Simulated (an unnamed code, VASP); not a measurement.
# BaSi2 in two plane-wave programs

One calculation is typed for both programs; each brings its own data sets and cutoff. How far apart do they land?

Method: plane waves, with VASP 6.6.1 beside it; relaxation of cell and atoms at PBE and relaxation of cell and atoms at PBEsol, spin-orbit coupling, in the unnamed code.

## 1. Set-up

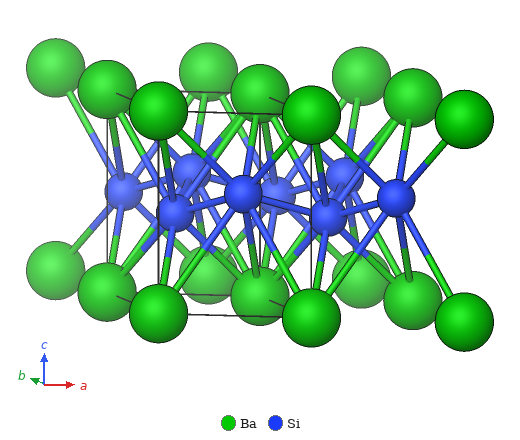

The cell as given, slightly off an axis (barium green, silicon blue). 2×2×1 cells are drawn. Some periodic images of atoms are drawn too.

## 2. VASP: relaxation of cell and atoms, PBE

The relaxed volume is the usual yardstick between codes: its relative difference is about their pressure difference at one cell divided by the bulk modulus.

Lines of VASP's logs that name or quote its potential files are left out.

INCAR reads:

```
SYSTEM = BaSi2
PREC = Accurate
ENCUT = 450
EDIFF = 1E-06
NELM = 100
ISMEAR = 1
SIGMA = 0.15
LREAL = .FALSE.
ALGO = Normal
GGA = PE
NBANDS = 15
LORBIT = 11
LWAVE = .FALSE.
LCHARG = .FALSE.
KPAR = 2
IBRION = 2
NSW = 50
ISIF = 3
EDIFFG = -0.004
```

POSCAR reads:

```
BaSi2
1.0
    4.0870719130      0.0000000000      0.0000000000
   -2.0435359565      3.5395081037      0.0000000000
    0.0000000000      0.0000000000      5.3827757095
Ba Si
1 2
Direct
    0.0000000000      0.0000000000      0.0000000000
    0.6666666667      0.3333333333      0.5680000000
    0.3333333333      0.6666666667      0.4320000000
```

KPOINTS reads:

```
Automatic mesh
0
Gamma
10 10 8
0 0 0
```

Potentials, in the order of the species: Ba_sv and Si (PBE family, release 64).

The run is started by

```console
> mpirun -np 2 vasp_std
```

Numbers of over 12 decimals in the logs are rounded to 6 here.

What it wrote:

```text
[banner, memory and clock lines left out]
running    2 mpi-ranks, on    1 nodes
 distrk:  each k-point on    1 cores,    2 groups
 distr:  one band on    1 cores,    1 groups

 POSCAR found type information on POSCAR BaSi
 POSCAR found :  2 types and       3 ions
 LDA part: xc-table for (Slater+PW92), standard interpolation
 POSCAR, INCAR and KPOINTS ok, starting setup
 FFT: planning ... GRIDC
 FFT: planning ... GRID_SOFT
 FFT: planning ... GRID
 WAVECAR not read
 entering main loop
       N       E                     dE             d eps       ncg     rms          rms(c)
DAV:   1     0.666324204629E+02    0.66632E+02   -0.68921E+03  2820   0.914E+02
DAV:   2    -0.999892019442E+01   -0.76631E+02   -0.73231E+02  3790   0.158E+02
DAV:   3    -0.138335721589E+02   -0.38347E+01   -0.38062E+01  3952   0.358E+01
DAV:   4    -0.139140823171E+02   -0.80510E-01   -0.80493E-01  3797   0.531E+00
DAV:   5    -0.139161744970E+02   -0.20922E-02   -0.20921E-02  4096   0.629E-01    0.561E+00
DAV:   6    -0.138064710926E+02    0.10970E+00   -0.10663E-01  3646   0.162E+00    0.334E+00
DAV:   7    -0.137729207687E+02    0.33550E-01   -0.13774E-01  3811   0.206E+00    0.294E-01
DAV:   8    -0.137724663369E+02    0.45443E-03   -0.11662E-02  3436   0.556E-01    0.127E-01
DAV:   9    -0.137726227729E+02   -0.15644E-03   -0.37131E-04  3674   0.136E-01    0.631E-02
DAV:  10    -0.137726661868E+02   -0.43414E-04   -0.47961E-05  3802   0.490E-02    0.207E-02
DAV:  11    -0.137726691215E+02   -0.29347E-05   -0.70284E-06  3853   0.135E-02    0.716E-03
DAV:  12    -0.137726692061E+02   -0.84558E-07   -0.84311E-07  2138   0.600E-03
   1 F= -.13772669E+02 E0= -.13772460E+02  d E =-.137727E+02
[... from here on, the cycles between the ionic steps are left out ...]
   2 F= -.13774386E+02 E0= -.13774219E+02  d E =-.171678E-02
   3 F= -.13774997E+02 E0= -.13774872E+02  d E =-.232786E-02
   4 F= -.13775982E+02 E0= -.13775910E+02  d E =-.985419E-03
   5 F= -.13776030E+02 E0= -.13775966E+02  d E =-.103336E-02
   6 F= -.13776192E+02 E0= -.13776121E+02  d E =-.161642E-03
   7 F= -.13776264E+02 E0= -.13776182E+02  d E =-.234048E-03
   8 F= -.13776265E+02 E0= -.13776182E+02  d E =-.234090E-03
   9 F= -.13776264E+02 E0= -.13776181E+02  d E =-.233789E-03
  10 F= -.13776265E+02 E0= -.13776184E+02  d E =-.796044E-06
  11 F= -.13776269E+02 E0= -.13776187E+02  d E =-.452137E-05
 curvature:  -0.55 expect dE=-0.398E-05 dE for cont linesearch -0.819E-07
 trial: gam= 0.74785 g(F)=  0.255E-05 g(S)=  0.468E-05 ort =-0.133E-05 (trialstep = 0.145E+01)
 search vector abs. value=  0.119E-04
 bond charge predicted
       N       E                     dE             d eps       ncg     rms          rms(c)
DAV:   1    -0.137762752377E+02   -0.63506E-05   -0.46791E-04  2883   0.125E-01    0.985E-03
DAV:   2    -0.137762743773E+02    0.86040E-06   -0.12660E-05  3856   0.215E-02    0.547E-03
DAV:   3    -0.137762733807E+02    0.99659E-06   -0.21634E-06  3302   0.957E-03
  12 F= -.13776273E+02 E0= -.13776193E+02  d E =-.465091E-05
 trial-energy change:   -0.000005  1 .order   -0.000005   -0.000009   -0.000001
 step:   1.6742(harm=  1.6742)  dis= 0.00081  next Energy=   -13.776274 (dE=-0.523E-05)
 reached required accuracy - stopping structural energy minimisation
```

OUTCAR, selected parts (step 2):

```text
ion  position               nearest neighbor table
   1  0.000  0.000  0.000-   2 3.31   3 3.31   3 3.31   2 3.31   2 3.31   3 3.31   2 3.86   3 3.86
                             3 3.86   2 3.86   2 3.86   3 3.86
   2  0.667  0.333  0.568-   3 2.47   3 2.47   3 2.47   1 3.31   1 3.31   1 3.31   1 3.86   1 3.86
                             1 3.86
   3  0.333  0.667  0.432-   2 2.47   2 2.47   2 2.47   1 3.31   1 3.31   1 3.31   1 3.86   1 3.86
                             1 3.86

  LATTYP: Found a hexagonal cell.
 ALAT       =     4.0870719130
 C/A-ratio  =     1.3170249568

 Subroutine GETGRP returns: Found 12 space group operations
 (whereof 12 operations were pure point group operations)

The static configuration has the point symmetry D_3d.

 Found     94 irreducible k-points:

   k-points           NKPTS =     94   k-points in BZ     NKDIM =     94   number of bands    NBANDS=     15

   dimension x,y,z NGX =    28 NGY =   28 NGZ =   40
   dimension x,y,z NGXF=    56 NGYF=   56 NGZF=   80

   ENCUT  =  450.0 eV  33.07 Ry    5.75 a.u.   7.07  7.07  9.31*2*pi/ulx,y,z

   NELECT =      18.0000    total number of electrons

 k-points in reciprocal lattice and weights: Automatic mesh
   0.00000000  0.00000000  0.00000000       0.001
   0.10000000  0.00000000  0.00000000       0.007
   0.20000000  0.00000000  0.00000000       0.007
   0.30000000  0.00000000  0.00000000       0.007
   0.40000000  0.00000000  0.00000000       0.007
   0.50000000  0.00000000  0.00000000       0.004
   0.10000000  0.10000000  0.00000000       0.007
   0.20000000  0.10000000  0.00000000       0.015
   0.30000000  0.10000000  0.00000000       0.015
[...]
0.40000000  0.20000000  0.50000000       0.007
   0.30000000  0.30000000  0.50000000       0.007

 average (electrostatic) potential at core
       1 -34.9030       2 -84.5857       3 -84.5857

 E-fermi :   5.0804

 k-point     1 :       0.0000    0.0000    0.0000
  band No.  band energies     occupation
    ...
      5      -5.8610      2.00000
      6       2.0526      2.00000
      7       3.2419      2.00000
      8       3.2419      2.00000
      9       3.9084      2.00000
     10       5.2466     -0.06603
     11       7.1083     -0.00000
     12       7.1083     -0.00000
     13       8.3582      0.00000
     14       8.3582      0.00000
    ...

 k-point     2 :       0.1000    0.0000    0.0000
  band No.  band energies     occupation
    ...
      5      -5.7181      2.00000
      6       1.6942      2.00000
      7       2.7495      2.00000
      8       3.1179      2.00000
      9       4.1094      2.00000
     10       5.8789     -0.00000
     11       6.8506     -0.00000
     12       7.2674     -0.00000
     13       8.1456      0.00000
     14       8.2889      0.00000
    ...

 k-point     3 :       0.2000    0.0000    0.0000
  band No.  band energies     occupation
    ...
      5      -5.3355      2.00000
      6       0.6125      2.00000
      7       2.3744      2.00000
      8       2.8356      2.00000
      9       4.5144      2.00000
     10       5.7306     -0.00000
     11       7.2607     -0.00000
     12       7.5505     -0.00000
     13       7.6723     -0.00000
     14       8.0121     -0.00000
    ...

  Total        0.0086255      0.0086255      0.0080238      0.0000000     -0.0000000      0.0000000
  in kB        0.1788193      0.1788193      0.1663458      0.0000000     -0.0000000      0.0000000
  external PRESSURE =       0.1746615 kB  Pullay stress =       0.0000000 kB

  energy-cutoff  :      450.00
  volume of cell :       77.28
      direct lattice vectors                 reciprocal lattice vectors
     4.076379164  0.000000000  0.000000000     0.245315747  0.141633113  0.000000000
    -2.038189582  3.530247912  0.000000000     0.000000000  0.283266225  0.000000000
     0.000000000 -0.000000000  5.370310206     0.000000000 -0.000000000  0.186208983

 POSITION                                       TOTAL-FORCE (eV/Angst)
 -----------------------------------------------------------------------------------
      2.03819      3.53025      0.00000         0.000000     -0.000000     -0.000000
      2.03819      1.17675      3.02373        -0.000000      0.000000     -0.001444
     -0.00000      2.35350      2.34658         0.000000     -0.000000      0.001444
 -----------------------------------------------------------------------------------
    total drift:                               -0.000000      0.000000     -0.000000

  FREE ENERGIE OF THE ION-ELECTRON SYSTEM (eV)
  ---------------------------------------------------
  free  energy   TOTEN  =       -13.7762733807 eV

  energy  without entropy=      -13.7760333536  energy(sigma->0) =      -13.77619337

 reached required accuracy - stopping structural energy minimisation

 total charge
# of ion       s       p       d       tot
------------------------------------------
    1        2.020   5.574   0.418   8.012
    2        0.771   0.857   0.000   1.628
    3        0.771   0.857   0.000   1.628
--------------------------------------------------
tot          3.563   7.288   0.418  11.269

[... 3 further parts left out ...]
```

## 3. The unnamed code: relaxation of cell and atoms, PBE

The unnamed code runs on its default PAW (the set named soft_2) files.

The same cell, functional, mesh and smearing now go to the unnamed code, which takes its cutoff from its data sets.

input.yaml reads:

```yaml
crystal:
  lattice:
    - [4.087071913, 0.0, 0.0]
    - [-2.0435359565, 3.5395081037, 0.0]
    - [0.0, 0.0, 5.3827757095]
  atoms:
    - { symbol: Ba, position: [0.0, 0.0, 0.0] }
    - { symbol: Si, position: [0.6666666667, 0.3333333333, 0.568] }
    - { symbol: Si, position: [0.3333333333, 0.6666666667, 0.432] }
hamiltonian:
  xc: pbe
  pseudopotentials: { kind: paw }
kpoints:
  mp_grid: { grid: [10, 10, 8] }
scf:
  occupations: { method: methfessel_paxton, width: 0.15 }
relax:
  f_tol: 0.01
  max_steps: 60
  cell: { stress_tol: 0.05 }
output:
  forces: true
  stress: true
```

The run is started by

```console
> dft run input.yaml --threads 4 --pin off --max-ram 9216MiB --backend cpu --events-out ev --progress --plain --runs-dir out
```

What it wrote:

```text
Engine: dft, x86_64-unknown-linux-gnu
Pseudopotentials: kind: paw
Pseudopotential: Ba, paw, valence charge 10, recommended cutoff 420 eV (normal), Ba.paw
Pseudopotential: Si, paw, valence charge 4, recommended cutoff 420 eV (normal), Si.paw
Functional definition: PBE
  parameter kappa = 0.804
  parameter beta = 0.066725
  exchange = pbe_x(kappa = kappa, mu = beta*pi^2/3)
  correlation = pbe_c(beta = beta)
Crystal: 3 atoms, lattice volume = 77.868 Å³
Basis set: ecut = 420 eV, 1553 PW (Γ), exchange–correlation on 60×60×72 points (8 copies of the dense FFT grid, shifted against one another)
Bands: 13, of which v1, the nominal top of the filled ones, is band 9 counted from 1 (8 counted from 0)
Symmetry: 12 space group operations
Space group: P-3m1 (ITA 164), of the structure as read, at distance tolerance 4.3e-5 Å
k-points: 94 of 800
Non-local potential: Ba, projectors of the file, l = 0: 3, l = 1: 2, l = 2: 2, l = 3: 2
Non-local potential: Si, projectors of the file, l = 0: 2, l = 1: 2, l = 2: 2
PAW form: soft (Blöchl's): semilocal exchange-correlation on the pseudo side does not see the compensation charge
PAW one-centre angular grid: Ba, 194 points (default); XC on 64 Gauss nodes
PAW one-centre angular grid: Si, 110 points (default); XC on 64 Gauss nodes
Initial density: superposition of atomic densities (neutral atoms: chi_scale 0, normalization atom), corrected by the library's trained network
Initial wavefunctions: pseudopotential atomic-orbital guess
Functional: x = pbe(κ = 0.804, μ = 0.219515), c = pbe(β = 0.066725)
SCF iter   1: F=—  HF=-7222.265015 eV  |F-HF|=—  |Δ(HF+E_count)|=         —  Δρ=2.81e-3  dr2=1.41e-2  ethr=1.77e-3  ⟨swp⟩=6.6  Hψ=8488  notcnv=0
preconditioner: auto → Kerker (q_TF=auto, 2.137 Å⁻¹)  [metal: Δε(μ)=0.013 eV  Ē_g=9.821 eV  σ=0.150 eV  W_gap=0.07  n_scr=20 (ndim 8)  ℏωp=16.8 eV  f_vac=0.000  D(μ)=1.05/eV (n_scr^D=2)]
SCF iter   2: F=—  HF=-7222.262619 eV  |F-HF|=—  |Δ(HF+E_count)|=   2.40e-3  S|Δr|=    0.00e0  Δρ=1.75e-3  dr2=5.98e-3  ethr=7.81e-5  ⟨swp⟩=1.0  Hψ=1992  notcnv=0
SCF iter   3: F=—  HF=-7222.261154 eV  |F-HF|=—  |Δ(HF+E_count)|=   1.47e-3  S|Δr|=    0.00e0  Δρ=2.30e-4  dr2=4.33e-5  ethr=3.32e-5  ⟨swp⟩=2.0  Hψ=1575  notcnv=0
SCF iter   4: F=—  HF=-7222.261102 eV  |F-HF|=—  |Δ(HF+E_count)|=   5.13e-5  S|Δr|=    0.00e0  Δρ=9.04e-5  dr2=1.35e-5  ethr=2.40e-7  ⟨swp⟩=2.6  Hψ=1989  notcnv=0
SCF iter   5: F=—  HF=-7222.261101 eV  |F-HF|=—  |Δ(HF+E_count)|=   1.31e-6  S|Δr|=    0.00e0  Δρ=2.49e-5  dr2=1.52e-6  ethr=7.52e-8  ⟨swp⟩=2.0  Hψ=1616  notcnv=0
SCF iter   6: F=—  HF=-7222.261101 eV  |F-HF|=—  |Δ(HF+E_count)|=   1.75e-7  S|Δr|=    0.00e0  Δρ=7.95e-6  dr2=1.16e-7  ethr=8.46e-9  ⟨swp⟩=2.3  Hψ=1897  notcnv=0
SCF iter   7: F=-7222.261101 eV  HF=-7222.261101 eV  |F-HF|=2.68e-10  |Δ(HF+E_count)|=   3.41e-9  S|Δr|=    0.00e0  Δρ=1.62e-6  dr2=3.05e-9  ethr=5.56e-10  ⟨swp⟩=4.1  Hψ=4167  notcnv=0
SCF 1 converged in 7 iterations: F = -7222.261101 eV  dr2 = 3.05e-9
  greatest PAW one-centre occupation: 0.955 electrons in one spin orbital (limit 2), on the Ba atom at site 0 (counted from 0), in its partial waves of l = 0
relax step   1: F+E_penalty+E_count = -7222.26110094 eV  Δ(F+E_penalty+E_count) = +0.000e0 eV  max|allowed force component| = 6.479e-2 eV/Å  Δτ_max = 0.0000 Å  P = -0.648 GPa  Ω = 77.868 Å³  (7 SCF iters, dr2 threshold 1.00e-7 eV, accepted)
[...]
relax step   2: F+E_penalty+E_count = -7222.26343621 eV  Δ(F+E_penalty+E_count) = -2.335e-3 eV  max|allowed force component| = 6.565e-2 eV/Å  Δτ_max = 0.0025 Å  P = -0.155 GPa  Ω = 77.097 Å³  energy of the carried Pulay correction = +5.100e-5 eV  (4 SCF iters, dr2 threshold 3.00e-7 eV, accepted)
[...]
relax step   3: F+E_penalty+E_count = -7222.26455669 eV  Δ(F+E_penalty+E_count) = -1.120e-3 eV  max|allowed force component| = 6.805e-3 eV/Å  Δτ_max = 0.0131 Å  P = +0.008 GPa  Ω = 76.731 Å³  energy of the carried Pulay correction = +7.537e-5 eV  (4 SCF iters, dr2 threshold 2.69e-7 eV, accepted)
[...]
relax step   4: F+E_penalty+E_count = -7222.26448594 eV  Δ(F+E_penalty+E_count) = +7.075e-5 eV  max|allowed force component| = 6.823e-3 eV/Å  Δτ_max = 0.0000 Å  P = +0.007 GPa  Ω = 76.731 Å³  stress off target by 1.95e-2 GPa  SCF on the basis re-selected at this cell (its energy is not comparable with the rows above)  (5 SCF iters)
basis re-selected at this cell: Δ(F+E_penalty+E_count) = +7.075e-5 eV, ΔP = -0.002 GPa vs the last step (what re-selecting the basis moved, of the pressure what is left beyond the Pulay correction that the steps carried, after the strain that the cell walked since its last selection, with what the two solves' SCF thresholds leave and, on support functions, any second-order correction that the steps lacked; it is no m [...]
SCF converged after 5 iterations
Stability not checked: this state was not tested for a lower state beside it, because cold or Methfessel-Paxton smearing, or corrected tetrahedra, fill the levels in a way that the test cannot read (fill_not_monotonic; see scf.lower_state_search)
Free energy (F): -7222.264486 eV
Harris-Foulkes:  -7222.264486 eV  (|F-HF|=5.46e-12)
Internal energy: -7222.263968 eV  (E = F + TS)
E sigma→0 (E₀):  -7222.264357 eV
Entropy (-TS):   -0.000518 eV (-0.173 meV/atom)
Fermi energy:    8.727181 eV
Step filling:    the computed levels leave a gap of 0.0067 eV = 0.0 smearing widths at the electron count; against every level under it full and every level over it empty, smearing changes F+E_penalty+E_count by -0.258 meV and its σ→0 estimate by -0.129 meV
--- Per-component energies (eV) ---
  E_band       = -21.490553
  E_kinetic    = 249.011876
  E_local      = -292.346236  (includes V_loc(G=0)·N_el)
  E_nonlocal   = 108.457531
  E_hartree    = 91.844220
  E_xc         = -278.961776
  E_vxc        = -229.917647  (∫ρ·V_xc dr)
  E_paw        = -6251.043044  (= ΣΔE_a)
  E_vpaw       = -40.384524  (= ΣTr[D̂ρ^β])
  E_aug_tail   = 0.000011  (compensation charges beyond the density's cutoff)
  E_ewald      = -849.226550
  E_smearing   = -0.000518  (= −TS)
  E_closure    = -0.000000  (closes the sum)
  Σ components = -7222.264486   (vs F -7222.264486, Δ=0.00e0)
--- Forces (eV/Å), atoms counted from 1 ---
  atom   1  Ba    -0.00000000     0.00000000     0.00000000
  atom   2  Si     0.00000000     0.00000000    -0.00682294
  atom   3  Si     0.00000000    -0.00000000     0.00682294
  max |Σ_I F_I| component: 8.67e-19 eV/Å
--- Stress (GPa, compression-positive) ---
        0.019536       0.000000       0.000000
        0.000000       0.019536       0.000000
        0.000000       0.000000      -0.018411
  P = ⅓ Tr σ = 0.0069 GPa (0.069 kbar)
--- Relaxed structure (3 steps of the walk, 3 accepted, 1 SCFs on fresh bases) ---
  F+E_penalty+E_count = -7222.26448594 eV   max|allowed force component| = 6.823e-3 eV/Å   (the final SCF, on the basis selected at the relaxed cell)
  cell:  # Å, volume = 76.7311 Å³
    - [4.067870, 0.0, 0.0]
    - [-2.033935, 3.522879, 0]
    - [0.0, 0, 5.354351]
  atoms:
    - { symbol: Ba, position: [0, 0, 0] }
    - { symbol: Si, position: [0.666667, 0.333333, 0.565087] }
    - { symbol: Si, position: [0.333333, 0.666667, 0.434913] }
```

Elapsed: 3.5 s, on 4 threads of Intel Xeon Platinum 8488C (Sapphire Rapids), shared host; peak memory 0.49 GiB.

## 4. Differences

Known differences besides the PAW data sets themselves: both relaxations stop at a tolerance, which leaves soft axes loose, and VASP keeps its plane-wave basis; the cutoff is 420 eV in the unnamed code and 450 eV in VASP; VASP leaves aspherical gradient terms in its spheres out (LASPH is not set), the unnamed code keeps them; the unnamed code adds a Pulay correction to the stress that steers its cell, VASP none. Total energies have different zeros and are not compared.

Both answers:

| quantity | unnamed code | VASP | difference |
| --- | --- | --- | --- |
| volume (Å³) | 76.73 | 77.28 | -0.71 % |
| edge a after relaxation, in the typed setting (Å) | 4.068 | 4.076 | -0.21 % |
| edge c after relaxation, in the typed setting (Å) | 5.354 | 5.370 | -0.30 % |

The walks stopped with 0.01 GPa left in the unnamed code and 0.02 GPa in VASP; each walk ends within a tolerance, so the volume difference is uncertain by about these residues over the bulk modulus, most in soft cells.

(Part 1 of 2 ends here.)

[Lines on the potential files, build, host, timing and source positions are cut from VASP's logs without a mark.]

[Logs are printed without paths, hosts, clocks, repeated set-up lines and the standing remarks that a program may print on its own settings, such as how far it seeks lower states.]

[Hosts, paths, dates, database ids (printed as entryN), source tags and the programs' standing remarks are cut or masked in the printed files.]
